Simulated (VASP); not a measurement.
# How k-mesh and plane-wave cutoff change a VASP run on Te2Au, part 3 of 3

Aim: find how far the k-mesh and plane-wave cutoff must be pushed for Te2Au, and what that costs. The atoms are off their equilibrium sites, so that forces can be compared too. The series runs use LDA. The atoms of the start are displaced at random from the sites of a C2/m cell.

VASP 6.6.1; LDA; plane waves and PAW (Te, Au).

Still holding for the runs below: This run has no spin polarisation. Its electron count is odd, so without a moment it is a metal by construction. The k-mesh is coarse for a metal.

So far. Step 14 (Plane-wave cutoff: ENCUT = 230): Against the run before the energy moves by -8.26 meV an atom and the pressure by +2.40 GPa, after 13 cycles in 8.2 s.

## Step 15: Plane-wave cutoff: ENCUT = 260

The input, INCAR:

```
SYSTEM = Te2Au
PREC = Accurate
ENCUT = 260
EDIFF = 1E-06
NELM = 100
ISMEAR = -1
SIGMA = 0.05
LREAL = .FALSE.
ALGO = Normal
GGA = CA
NBANDS = 17
LASPH = .TRUE.
LORBIT = 11
LWAVE = .FALSE.
LCHARG = .FALSE.
KPAR = 4
ISIF = 2
```

The input, POSCAR:

```
Te2Au
1.0
    3.5973500000     -2.2073000000      0.0000000000
    3.5973500000      2.2073000000      0.0000000000
   -0.0033627501      0.0000000000      5.0702988849
Te Au
2 1
Direct
    0.6968720000      0.6977700000      0.2942090000
    0.3079330000      0.3122110000      0.7121490000
   -0.0030480000      0.0062200000     -0.0025790000
```

The input, KPOINTS:

```
Automatic mesh
0
Gamma
6 6 5
0 0 0
```

The projector-augmented-wave data sets are Te and Au (PBE family, release 64).

On the command line:

```sh
$ mpirun -np 4 vasp_std
```

Output:

```text
[... set-up lines as in an earlier step ...]
 entering main loop
       N       E                     dE             d eps       ncg     rms          rms(c)
DAV:   1     0.652047453580E+02    0.65205E+02   -0.63042E+03  3280   0.620E+02
DAV:   2    -0.106020244684E+02   -0.75807E+02   -0.74189E+02  4032   0.151E+02
DAV:   3    -0.130211202594E+02   -0.24191E+01   -0.24039E+01  3481   0.281E+01
DAV:   4    -0.130534250602E+02   -0.32305E-01   -0.32288E-01  4332   0.350E+00
[...]
DAV:  11    -0.123021703931E+02    0.74019E-04   -0.18692E-04  3497   0.128E-01    0.363E-02
DAV:  12    -0.123021687254E+02    0.16677E-05   -0.57171E-05  3651   0.574E-02    0.319E-02
DAV:  13    -0.123021682707E+02    0.45469E-06   -0.21564E-06  2924   0.113E-02
   1 F= -.12302168E+02 E0= -.12294418E+02  d E =-.155007E-01
```

It took 8.4 s on 4 MPI ranks of AMD EPYC 7R43, shared host; peak memory 0.51 GiB.

Parts of OUTCAR (step 15):

```text
  Total       -0.8385909     -2.5428342     -1.5568816     -0.0201543      0.0014791     -0.4846294
  in kB      -16.6860341    -50.5965632    -30.9783697     -0.4010243      0.0294311     -9.6430124
  external PRESSURE =     -32.7536557 kB  Pullay stress =       0.0000000 kB

 POSITION                                       TOTAL-FORCE (eV/Angst)
 -----------------------------------------------------------------------------------
      5.01603      0.00198      1.49173        -0.151347      0.016668     -0.086185
      2.22848      0.00944      3.61081         0.139139      0.020731     -0.021019
      3.60541     -2.18684      5.05722         0.012208     -0.037399      0.107204
 -----------------------------------------------------------------------------------
    total drift:                               -0.000055     -0.000157      0.000094

  FREE ENERGIE OF THE ION-ELECTRON SYSTEM (eV)
  ---------------------------------------------------
  free  energy   TOTEN  =       -12.3021682707 eV

  energy  without entropy=      -12.2866675737  energy(sigma->0) =      -12.29441792

[... 1 part as in an earlier step ...]

[... 2 further parts left out ...]
[key lines of the parts left out:]
E-fermi :   7.0757
```

Against the run before the energy moves by -5.91 meV an atom and the pressure by +0.85 GPa, after 13 cycles in 8.4 s.

## Step 16: Plane-wave cutoff: ENCUT = 300

INCAR, as its differences from that of step 15:

```diff
@@ -2,3 +2,3 @@
 PREC = Accurate
-ENCUT = 260
+ENCUT = 300
 EDIFF = 1E-06
```

POSCAR is that of step 15.

KPOINTS is that of step 15.

On the command line:

```sh
$ mpirun -np 4 vasp_std
```

Output:

```text
[... set-up lines as in an earlier step ...]
 entering main loop
       N       E                     dE             d eps       ncg     rms          rms(c)
DAV:   1     0.742855020321E+02    0.74286E+02   -0.69142E+03  3280   0.703E+02
DAV:   2    -0.101191085996E+02   -0.84405E+02   -0.82478E+02  3917   0.162E+02
DAV:   3    -0.130114624418E+02   -0.28924E+01   -0.28717E+01  3684   0.312E+01
DAV:   4    -0.130509738265E+02   -0.39511E-01   -0.39500E-01  4551   0.388E+00
[...]
DAV:  11    -0.122950392427E+02    0.76835E-04   -0.19102E-04  3548   0.131E-01    0.367E-02
DAV:  12    -0.122950376148E+02    0.16279E-05   -0.60020E-05  3601   0.588E-02    0.316E-02
DAV:  13    -0.122950371010E+02    0.51377E-06   -0.24350E-06  3089   0.123E-02
   1 F= -.12295037E+02 E0= -.12287289E+02  d E =-.154962E-01
```

Run time: 9.2 s. Hardware: 4 MPI ranks; peak memory 0.55 GiB; 34 s of CPU time.

From OUTCAR (step 16):

```text
  Total       -0.9023663     -2.6034075     -1.6186379     -0.0202191      0.0012653     -0.4810335
  in kB      -17.9550169    -51.8018318    -32.2071786     -0.4023141      0.0251773     -9.5714615
  external PRESSURE =     -33.9880091 kB  Pullay stress =       0.0000000 kB

 POSITION                                       TOTAL-FORCE (eV/Angst)
 -----------------------------------------------------------------------------------
      5.01603      0.00198      1.49173        -0.151364      0.016587     -0.086056
      2.22848      0.00944      3.61081         0.139273      0.020672     -0.020954
      3.60541     -2.18684      5.05722         0.012091     -0.037259      0.107011
 -----------------------------------------------------------------------------------
    total drift:                               -0.000032     -0.000123     -0.000016

  FREE ENERGIE OF THE ION-ELECTRON SYSTEM (eV)
  ---------------------------------------------------
  free  energy   TOTEN  =       -12.2950371010 eV

  energy  without entropy=      -12.2795408995  energy(sigma->0) =      -12.28728900

[... 1 part as in an earlier step ...]

[... 2 further parts left out ...]
[key lines of the parts left out:]
E-fermi :   7.0751
```

Against the run before the energy moves by +2.38 meV an atom and the pressure by -0.12 GPa, after 13 cycles in 9.2 s.

## Step 17: Plane-wave cutoff: ENCUT = 370

INCAR, as its differences from that of step 16:

```diff
@@ -2,3 +2,3 @@
 PREC = Accurate
-ENCUT = 300
+ENCUT = 370
 EDIFF = 1E-06
```

POSCAR is that of step 16.

KPOINTS is that of step 16.

On the command line:

```sh
$ mpirun -np 4 vasp_std
```

Output:

```text
[... set-up lines as in an earlier step ...]
 entering main loop
       N       E                     dE             d eps       ncg     rms          rms(c)
DAV:   1     0.866086785206E+02    0.86609E+02   -0.78137E+03  3216   0.840E+02
DAV:   2    -0.963608273936E+01   -0.96245E+02   -0.93896E+02  3950   0.179E+02
DAV:   3    -0.129961133398E+02   -0.33600E+01   -0.33343E+01  3621   0.344E+01
DAV:   4    -0.130425802269E+02   -0.46467E-01   -0.46452E-01  4556   0.438E+00
[...]
DAV:  11    -0.122821474411E+02    0.72348E-04   -0.17803E-04  3550   0.126E-01    0.381E-02
DAV:  12    -0.122821451085E+02    0.23326E-05   -0.59862E-05  3582   0.600E-02    0.309E-02
DAV:  13    -0.122821446442E+02    0.46429E-06   -0.24495E-06  3119   0.122E-02
   1 F= -.12282145E+02 E0= -.12274401E+02  d E =-.154879E-01
```

Run time: 12 s. Hardware: 4 MPI ranks; peak memory 0.68 GiB.

Parts of OUTCAR (step 17):

```text
  Total       -0.8638172     -2.5719777     -1.5868176     -0.0201552      0.0013348     -0.4856118
  in kB      -17.1879789    -51.1764516    -31.5740270     -0.4010413      0.0265602     -9.6625593
  external PRESSURE =     -33.3128191 kB  Pullay stress =       0.0000000 kB

 POSITION                                       TOTAL-FORCE (eV/Angst)
 -----------------------------------------------------------------------------------
      5.01603      0.00198      1.49173        -0.150757      0.016443     -0.084200
      2.22848      0.00944      3.61081         0.138853      0.020481     -0.022512
      3.60541     -2.18684      5.05722         0.011904     -0.036925      0.106712
 -----------------------------------------------------------------------------------
    total drift:                               -0.000039      0.000108      0.000078

  FREE ENERGIE OF THE ION-ELECTRON SYSTEM (eV)
  ---------------------------------------------------
  free  energy   TOTEN  =       -12.2821446442 eV

  energy  without entropy=      -12.2666567623  energy(sigma->0) =      -12.27440070

[... 1 part as in an earlier step ...]

[... 2 further parts left out ...]
[key lines of the parts left out:]
E-fermi :   7.0744
```

Against the run before the energy moves by +4.30 meV an atom and the pressure by +0.07 GPa, after 13 cycles in 12 s.

## Step 18: Plane-wave cutoff: ENCUT = 460

INCAR, as its differences from that of step 17:

```diff
@@ -2,3 +2,3 @@
 PREC = Accurate
-ENCUT = 370
+ENCUT = 460
 EDIFF = 1E-06
```

POSCAR is that of step 17.

KPOINTS is that of step 17.

On the command line:

```sh
$ mpirun -np 4 vasp_std
```

Output:

```text
[... set-up lines as in an earlier step ...]
 entering main loop
       N       E                     dE             d eps       ncg     rms          rms(c)
DAV:   1     0.100771289740E+03    0.10077E+03   -0.88631E+03  3152   0.101E+03
DAV:   2    -0.897444472213E+01   -0.10975E+03   -0.10705E+03  3960   0.196E+02
DAV:   3    -0.129880335008E+02   -0.40136E+01   -0.39792E+01  3725   0.387E+01
DAV:   4    -0.130420122228E+02   -0.53979E-01   -0.53956E-01  4364   0.474E+00
[...]
DAV:  11    -0.122815631698E+02    0.72978E-04   -0.18275E-04  3542   0.127E-01    0.387E-02
DAV:  12    -0.122815609547E+02    0.22151E-05   -0.59834E-05  3652   0.600E-02    0.318E-02
DAV:  13    -0.122815604558E+02    0.49890E-06   -0.24348E-06  3060   0.125E-02
   1 F= -.12281560E+02 E0= -.12273817E+02  d E =-.154870E-01
```

Wall time 16 s (4 MPI ranks); peak memory 0.8 GiB; 64 s of CPU time.

From OUTCAR (step 18):

```text
  Total       -0.8239104     -2.5335411     -1.5480806     -0.0201630      0.0012930     -0.4863027
  in kB      -16.3939257    -50.4116506    -30.8032492     -0.4011981      0.0257277     -9.6763064
  external PRESSURE =     -32.5362752 kB  Pullay stress =       0.0000000 kB

 POSITION                                       TOTAL-FORCE (eV/Angst)
 -----------------------------------------------------------------------------------
      5.01603      0.00198      1.49173        -0.150344      0.016506     -0.084075
      2.22848      0.00944      3.61081         0.138511      0.020509     -0.022637
      3.60541     -2.18684      5.05722         0.011833     -0.037015      0.106713
 -----------------------------------------------------------------------------------
    total drift:                               -0.000031     -0.000054     -0.000031

  FREE ENERGIE OF THE ION-ELECTRON SYSTEM (eV)
  ---------------------------------------------------
  free  energy   TOTEN  =       -12.2815604558 eV

  energy  without entropy=      -12.2660734264  energy(sigma->0) =      -12.27381694

[... 1 part as in an earlier step ...]

[... 2 further parts left out ...]
[key lines of the parts left out:]
E-fermi :   7.0742
```

Against the run before the energy moves by +0.19 meV an atom and the pressure by +0.08 GPa, after 13 cycles in 16 s.

## Step 19: The plane-wave cutoff series as a table

This step: convergence of LDA results with the cutoff; plane waves and PAW (VASP 6.6.1).

Derived from the runs above.

Differences are taken from the run with ENCUT = 460. Results of the series, by row:

```tsv
setting	status	energy less the reference (meV/atom)	pressure (GPa)	largest force difference (meV/Å)	SCF cycles	wall time (s)
ENCUT = 140	converged	373.7	-72.17	39.62	13	3.6
ENCUT = 170	converged	90.4	-25.55	31.17	13	5.2
ENCUT = 210	converged	7.306	-6.524	9.806	13	5.8
ENCUT = 230	converged	-0.9538	-4.124	2.218	13	8.2
ENCUT = 260	converged	-6.867	-3.275	2.11	13	8.4
ENCUT = 300	converged	-4.491	-3.399	1.981	13	9.2
ENCUT = 370	converged	-0.1946	-3.331	0.413	13	11.6
ENCUT = 460	converged	0	-3.254	0	13	16.4
```

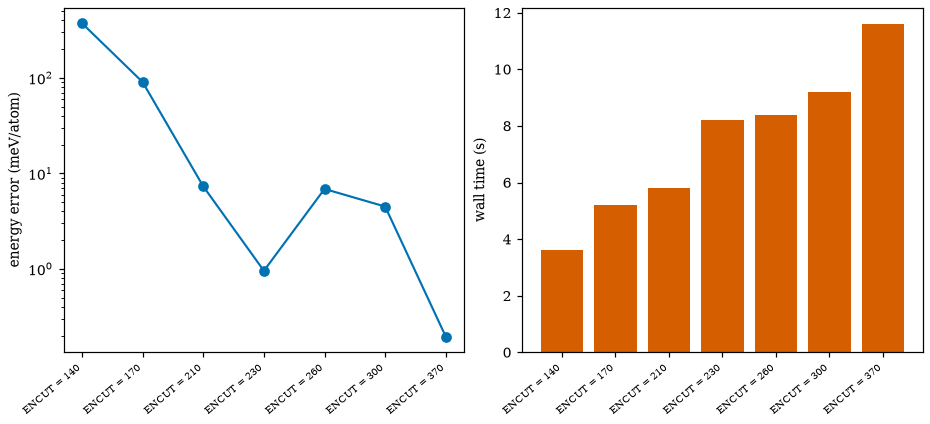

The energy error in size, against the reference run (errors under 0.01 are drawn at 0.01), and the wall time by setting.

## Step 20: Outcome

| Quantity | Value |
| --- | --- |
| k-mesh from which the energy stays within 10 meV/atom of the reference | 3 3 3 |
| k-mesh from which the energy stays within 1 meV/atom of the reference | 9 9 7 |
| k-mesh from which the pressure stays within 0.2 GPa of the reference | 3 3 2 |
| spread of the pressure over the k-mesh | 0.687 GPa |
| spread of the energy over the k-mesh | 79.5 meV/atom |
| plane-wave cutoff from which the energy stays within 10 meV/atom of the reference | ENCUT = 210 |
| plane-wave cutoff from which the energy stays within 1 meV/atom of the reference | ENCUT = 370 |
| plane-wave cutoff from which the pressure stays within 0.2 GPa of the reference | ENCUT = 260 |
| spread of the pressure over the plane-wave cutoff | 68.9 GPa |
| spread of the energy over the plane-wave cutoff | 381 meV/atom |

From 9 9 7 on, the energy stays within 1 meV an atom of the reference, at 62 % of its time. The pressure holds within 0.2 GPa from 3 3 2 on. The energy swings above and below the reference, since the sum over k-points is not variational. A metal's Fermi surface slows this convergence. From ENCUT = 370 on, the energy stays within 1 meV an atom of the reference, at 71 % of its time. The pressure holds within 0.2 GPa from ENCUT = 260 on. These cutoffs are 0.6 to 2 times the default of the data sets, about 230 eV; at the default the run is off by -1.0 meV an atom, -0.87 GPa, 2.2 meV/Å in forces, and at 1.3 times by -4.5 meV an atom, -0.15 GPa, 2.0 meV/Å in forces. Energy differences between like cells converge faster than these totals. Differences are taken from the run with 11 11 8, which is itself not the exact limit. The run at 2 2 2 is over 30 meV an atom or 2 GPa off and describes the material poorly. The runs at ENCUT = 140; ENCUT = 170; ENCUT = 210 are over 30 meV an atom or 2 GPa off and describe the material poorly.

[Lines on the potential files, build, host, timing and source positions are cut from VASP's logs without a mark.]

[Logs are printed without paths, hosts, clocks, repeated set-up lines and the standing remarks that a program may print on its own settings, such as how far it seeks lower states.]

[Hosts, paths, dates, database ids (printed as entryN), source tags and the programs' standing remarks are cut or masked in the printed files.]

[A measured line is paired with the nearest computed mode of its activity, which favours agreement.]

[In band tables of VASP the shares of atoms and orbitals are scaled to a sum of 1 inside the atoms' spheres.]
